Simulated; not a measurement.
**Run report: Ga2O3, single-point calculation**

System: Ga2O3 (C2/m, 10 atoms in the cell).
Method: DFT PBE, scalar-relativistic, plane waves, PAW, no spin polarisation.

The structure derives from a Materials Project entry. Figures and captions count atoms from 1; the log counts them from 0 in places.

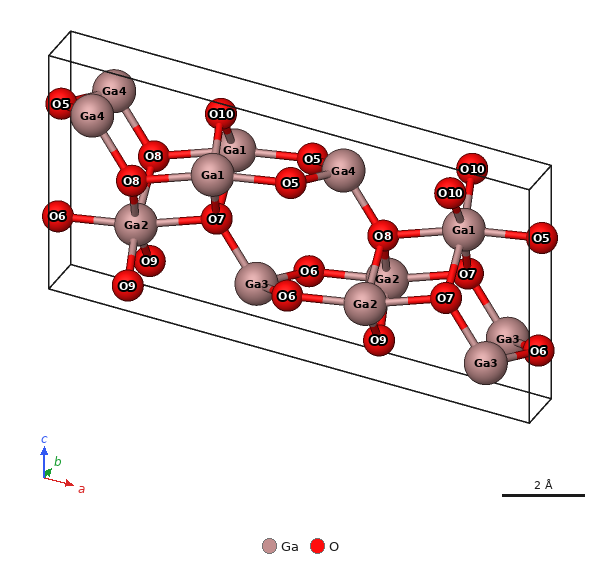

Fig. 1: The input geometry (ball-and-stick view of the cell 2 times as large as that of the calculation, set on its symmetry axes, seen slightly off an axis; atoms are numbered from 1 in the order of the input). Near neighbours in the crystal (not all of them lie inside the picture): Ga has 6 O at 1.94 to 2.08 Å; Ga has 4 O at 1.84 to 1.87 Å; O has 3 Ga at 1.84 to 1.95 Å; O has 4 Ga at 1.87 to 2.08 Å.

Input file
```yaml
crystal:
  lattice:
    - [6.14023671, -1.52378368, 0.0]
    - [6.14023671, 1.52378368, 0.0]
    - [-1.38413089, 0.0, 5.65034886]
  atoms:
    - { symbol: Ga, position: [0.3411617, 0.3411617, 0.68526966] }
    - { symbol: Ga, position: [0.6588383, 0.6588383, 0.31473034] }
    - { symbol: Ga, position: [0.9095256, 0.9095256, 0.205214] }
    - { symbol: Ga, position: [0.0904744, 0.0904744, 0.794786] }
    - { symbol: O, position: [0.50353087, 0.50353087, 0.74333591] }
    - { symbol: O, position: [0.49646913, 0.49646913, 0.25666409] }
    - { symbol: O, position: [0.82662894, 0.82662894, 0.43676984] }
    - { symbol: O, position: [0.17337106, 0.17337106, 0.56323016] }
    - { symbol: O, position: [0.16450498, 0.16450498, 0.10915408] }
    - { symbol: O, position: [0.83549502, 0.83549502, 0.89084592] }
basis:
  ecutwfc: 420
kpoints:
  mp_grid: { grid: [6, 6, 4] }
hamiltonian:
  xc: pbe
scf:
  occupations: { method: gaussian, width: 0.1 }
output:
  forces: true
  stress: true
  eigenvalues: true
```

Command:
```bash
dft run input.yaml --threads 4 --pin off --max-ram 8192MiB --backend cpu --events-out ev --progress --plain --runs-dir out
```

The program's output
```
basis.fft_grid_basis auto: the FFT boxes are laid along the combinations [[1, -1, 0], [0, 1, 0], [0, 0, 1]] of the cell's own vectors, 3.048, 6.326 and 5.817 Å long. The dense box has 24×45×40 points. Along the cell's own vectors, as sized, it would have 45×45×40, 1.88 times as many. Of the 4 symmetry operations that the crystal satisfies within crystal.symmetry.tolerance (time reversal apart; of a slab, those that keep its plane) the dense box along the cell's own vectors carries 4, and the one as laid loses 2 of those. basis.fft_grid_basis: typed keeps the cell's own vectors: state it where this run's energies or levels are differenced outside the engine with another run's, or held beside a run that keeps those vectors.
Engine: dft, x86_64-unknown-linux-gnu
Pseudopotentials: kind: paw
Pseudopotential: Ga, paw, valence charge 13, recommended cutoff 420 eV (normal), Ga.paw
Pseudopotential: O, paw, valence charge 6, recommended cutoff 420 eV (normal), O.paw
Functional definition: PBE
  parameter kappa = 0.804
  parameter beta = 0.06672455060314922
  exchange = pbe_x(kappa = kappa, mu = beta*pi^2/3)
  correlation = pbe_c(beta = beta)
Crystal: 10 atoms, lattice volume = 105.734 Å³
Basis set: ecut = 420 eV, 2047 PW (Γ), FFT grids on a1−a2, a2, a3, exchange–correlation on 48×90×80 points (8 copies of the dense FFT grid, shifted against one another)
Bands: 54, of which v1, the nominal top of the filled ones, is band 44 counted from 1 (43 counted from 0)
Symmetry: 4 space group operations
Space group: C2/m (ITA 12), of the structure as read, at distance tolerance 4.7e-5 Å
k-points: 47 of 144
Non-local potential: Ga, projectors of the file, l = 0: 2, l = 1: 2, l = 2: 3, l = 3: 1
Non-local potential: O, projectors of the file, l = 0: 2, l = 1: 2, l = 2: 1
PAW form: soft (Blöchl's): semilocal exchange-correlation on the pseudo side does not see the compensation charge
PAW one-centre angular grid: Ga, 590 points (default); XC on 64 Gauss nodes
PAW one-centre angular grid: O, 110 points (default); XC on 64 Gauss nodes
Initial density: superposition of atomic densities (neutral atoms: chi_scale 0, normalization atom), corrected by the library's trained network
Initial wavefunctions: pseudopotential atomic-orbital guess
Functional: x = pbe(κ = 0.804, μ = 0.2195149727645171), c = pbe(β = 0.06672455060314922)
SCF iter   1: F=—  HF=-18540.038536 eV  |F-HF|=—  |Δ(HF+E_count)|=         —  Δρ=1.11e-3  dr2=4.15e-4  ethr=1.77e-3  ⟨swp⟩=5.8  Hψ=9217  notcnv=0  defer=23
preconditioner: auto → Resta (q_TF=auto, 2.646 Å⁻¹)  ε∞=4.7  [insulator: Δε(μ)=2.312 eV  Ē_g=17.728 eV  σ=0.100 eV  W_gap=1.00  n_scr=34 (ndim 8)  ℏωp=33.9 eV  f_vac=0.015  D(μ)=0.00/eV (n_scr^D=0)  ε∞_Penn≈4.7]
SCF iter   2: F=—  HF=-18540.039564 eV  |F-HF|=—  |Δ(HF+E_count)|=   1.03e-3  Δρ=5.88e-4  dr2=1.32e-4  ethr=4.72e-7  ⟨swp⟩=2.8  Hψ=5260  notcnv=0  defer=36
SCF iter   3: F=—  HF=-18540.040007 eV  |F-HF|=—  |Δ(HF+E_count)|=   4.44e-4  Δρ=2.16e-4  dr2=3.54e-5  ethr=1.50e-7  ⟨swp⟩=2.0  Hψ=4416  notcnv=0  defer=1
automatic band count: iteration 3 solves 52 bands in place of 54: the levels show a gap, and the empty bands left out lie too high to hold charge; the band table lists the bands solved (type scf.n_extra_bands for more)
SCF iter   4: F=—  HF=-18540.040112 eV  |F-HF|=—  |Δ(HF+E_count)|=   1.05e-4  Δρ=6.15e-5  dr2=3.55e-6  ethr=4.02e-8  ⟨swp⟩=2.0  Hψ=4134  notcnv=0  defer=1
SCF iter   5: F=—  HF=-18540.040115 eV  |F-HF|=—  |Δ(HF+E_count)|=   2.71e-6  Δρ=2.75e-5  dr2=7.95e-7  ethr=4.03e-9  ⟨swp⟩=2.0  Hψ=3410  notcnv=0  defer=1
SCF iter   6: F=—  HF=-18540.040115 eV  |F-HF|=—  |Δ(HF+E_count)|=   4.24e-7  Δρ=1.49e-5  dr2=1.76e-7  ethr=9.04e-10  ⟨swp⟩=2.0  Hψ=4385  notcnv=0  defer=1
SCF iter   7: F=-18540.040115 eV  HF=-18540.040115 eV  |F-HF|=7.93e-9  |Δ(HF+E_count)|=   3.27e-8  Δρ=3.86e-6  dr2=1.00e-8  ethr=1.14e-10  ⟨swp⟩=6.7  Hψ=9425  notcnv=0
SCF 1 converged in 7 iterations: F = -18540.040115 eV  dr2 = 1.00e-8
  greatest PAW one-centre occupation: 0.998 electrons in one spin orbital (limit 2), on the Ga atom at site 1 (counted from 0), in its partial waves of l = 2
```

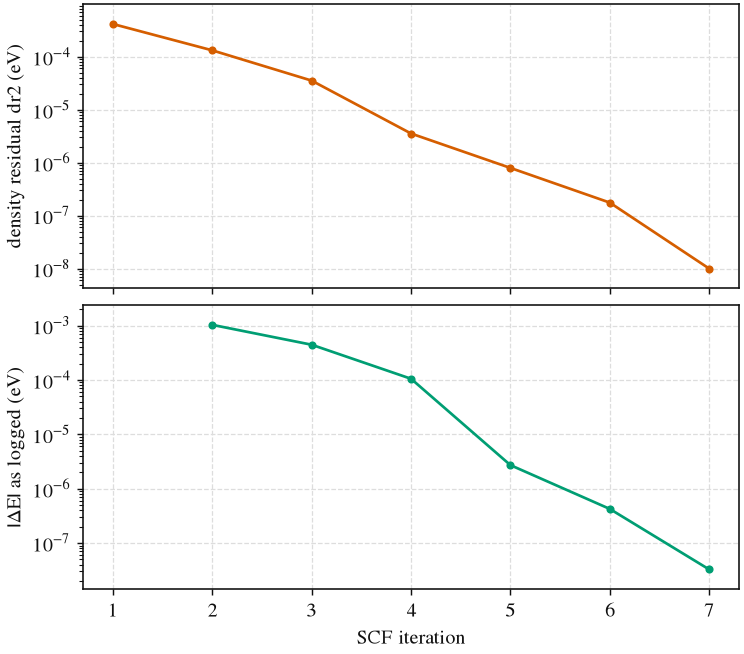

Fig. 2: Convergence of the self-consistent field: density residual dr2 and size of the energy change against the SCF iteration. The residual falls at every step.

```
SCF converged after 7 iterations
Free energy (F): -18540.040115 eV
Harris-Foulkes:  -18540.040115 eV  (|F-HF|=7.93e-9)
Internal energy: -18540.040115 eV  (E = F + TS)
E sigma→0 (E₀):  -18540.040115 eV
Fermi energy:    9.211587 eV
--- Per-component energies (eV) ---
  E_band       = -104.065894
  E_kinetic    = 1520.483755
  E_local      = -9133.621480  (includes V_loc(G=0)·N_el)
  E_nonlocal   = 2021.305304
  E_hartree    = 4100.831434
  E_xc         = -712.651449
  E_vxc        = -790.451082  (∫ρ·V_xc dr)
  E_paw        = -8942.494919  (= ΣΔE_a)
  E_vpaw       = -1923.461540  (= ΣTr[D̂ρ^β])
  E_aug_tail   = 0.014347  (compensation charges beyond the density's cutoff)
  E_ewald      = -7393.907106
  E_smearing   = -0.000000  (= −TS)
  E_closure    = 0.000000  (closes the sum)
  Σ components = -18540.040115   (vs F -18540.040115, Δ=0.00e0)
--- Forces (eV/Å), atoms counted from 1 ---
  atom   1  Ga     0.02825261    -0.00000000     0.04805172
  atom   2  Ga    -0.02825261     0.00000000    -0.04805172
  atom   3  Ga     0.02058812     0.00000000    -0.01977865
  atom   4  Ga    -0.02058812    -0.00000000     0.01977865
  atom   5  O     -0.00444887     0.00000000    -0.02235577
  atom   6  O      0.00444887     0.00000000     0.02235577
  atom   7  O      0.01187639    -0.00000000     0.01612994
  atom   8  O     -0.01187639     0.00000000    -0.01612994
  atom   9  O      0.15170128    -0.00000000     0.01430720
  atom  10  O     -0.15170128     0.00000000    -0.01430720
  max |Σ_I F_I| component: 5.20e-18 eV/Å
--- Stress (GPa, compression-positive) ---
        6.644928       0.000000       0.120243
        0.000000       6.993935      -0.000000
        0.120240      -0.000000       6.588073
  P = ⅓ Tr σ = 6.7423 GPa (67.423 kbar)
--- Band table (eV; the first three rows and the last of 47) ---
  k-point 0: bands = ["-10.8062", "-9.6458", "-9.6335", "-9.5342", "-9.0629", "-9.0476", "-4.9003", "-4.8631", "-4.8580", "-4.8087", "-4.6921", "-4.6873", "-4.6757", "-4.6699", "-4.6154", "-4.4893", "-4.4859", "-4.4793", "-4.4469", "-4.4396", "-4.4179", "-4.4117", "-4.3627", "-4.2699", "-4.1201", "-4.0728", "1.0832", "2.1503", "3.3077", "3.9166", "4.5706", "5.4349", "5.5053", "5.8541", "6.0815", "6.1991", "6.4275", "6.4722", "7.1126", "7.3712", "7.3736", "7.5772", "7.7739", "8.0419", "10.3674", "13.6835", "14.7260", "14.7621", "15.8062", "16.7347", "17.3708", "17.4962"]
  k-point 1: bands = ["-10.7018", "-9.8436", "-9.6381", "-9.4520", "-9.1259", "-9.0052", "-4.8836", "-4.8651", "-4.8596", "-4.8054", "-4.7762", "-4.7090", "-4.6711", "-4.6478", "-4.6074", "-4.5067", "-4.4999", "-4.4854", "-4.4849", "-4.4305", "-4.4159", "-4.3903", "-4.3609", "-4.2340", "-4.2238", "-3.8910", "1.3537", "2.4231", "3.0148", "3.9373", "4.7115", "5.4358", "5.6501", "5.7345", "6.0524", "6.0628", "6.2300", "6.4686", "6.8500", "7.1728", "7.3899", "7.4913", "7.6002", "7.7977", "11.3060", "13.8470", "14.4826", "14.9555", "15.6433", "16.5467", "17.3424", "17.8213"]
  k-point 2: bands = ["-10.5412", "-10.0637", "-9.6449", "-9.3929", "-9.1505", "-9.0093", "-4.8663", "-4.8617", "-4.8529", "-4.8402", "-4.7833", "-4.7733", "-4.6505", "-4.6167", "-4.6115", "-4.5312", "-4.5295", "-4.4983", "-4.4626", "-4.4558", "-4.4142", "-4.3595", "-4.3564", "-4.2784", "-4.1986", "-3.7916", "1.9672", "2.1922", "3.0524", "3.8040", "4.8427", "5.3724", "5.5390", "5.8303", "6.0447", "6.0576", "6.1616", "6.4933", "6.5449", "6.6535", "7.4045", "7.4194", "7.5571", "7.7617", "12.7350", "12.8824", "14.7037", "15.2069", "15.7902", "15.8612", "17.8818", "17.9425"]
  k-point 46: bands = ["-10.4118", "-9.9849", "-9.8134", "-9.4817", "-9.2187", "-8.9402", "-4.8816", "-4.8712", "-4.8697", "-4.8529", "-4.8020", "-4.7999", "-4.6765", "-4.6432", "-4.6183", "-4.6140", "-4.5312", "-4.5281", "-4.4806", "-4.4766", "-4.4123", "-4.3995", "-4.3577", "-4.3229", "-3.8218", "-3.6462", "2.3845", "2.6548", "2.8603", "3.4069", "4.4521", "4.9260", "5.1509", "5.3965", "5.6815", "5.9149", "6.2627", "6.8233", "7.1644", "7.3426", "7.4160", "7.4435", "7.4614", "8.0553", "13.1533", "13.2979", "14.2029", "14.5223", "15.0398", "15.6735", "17.7767", "18.2171"]
```

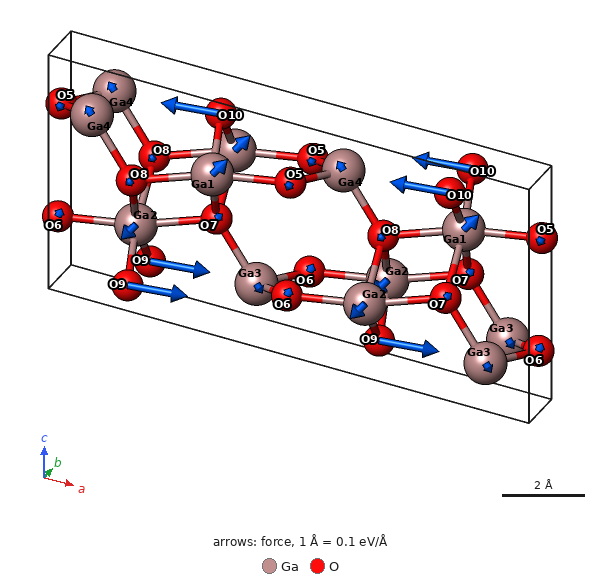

Fig. 3: Forces on the atoms as blue arrows (ball-and-stick view of the cell 2 times as large as that of the calculation, set on its symmetry axes, seen slightly off an axis; atoms are numbered from 1 in the order of the input). The largest act on O9, O10 (0.15 eV/Å); Ga1, Ga2 (0.06 eV/Å). The geometry is not a stationary point of this energy.

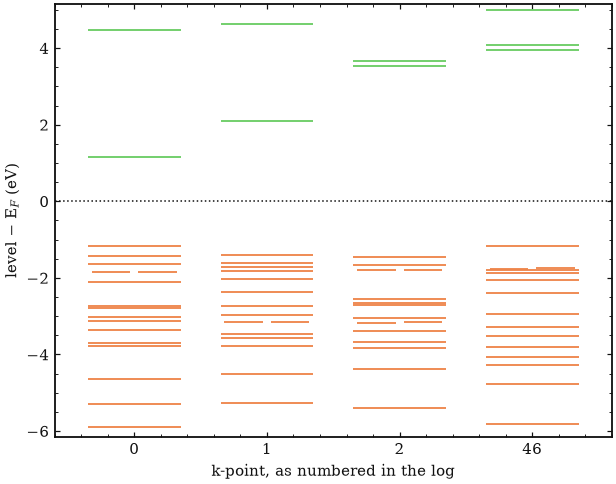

Fig. 4: Kohn–Sham levels near the Fermi level (dotted) at the few k-points that the log prints; levels within 0.02 eV of each other stand side by side. Among these points the highest filled and lowest empty levels are 2.31 eV apart, which is the gap on the mesh.

Summary

```csv
quantity,value
outcome,converged
space group (tolerance 0.01 Å),C2/m (12)
electrons treated,88
free energy,−18540.0401 eV
Fermi energy,9.212 eV
gap on the k-point mesh,2.31 eV
pressure,6.74 GPa
largest force (length of the vector),0.152 eV/Å
hardware,"4 threads of Intel Xeon @ 2.70GHz, 189 GiB of memory available, shared host"
wall time,4.1 s (CPU time 15 s)
peak memory,0.59 GiB
```

Remarks

The cell is under a pressure of 6.7 GPa at this level, so it is not at its equilibrium volume.
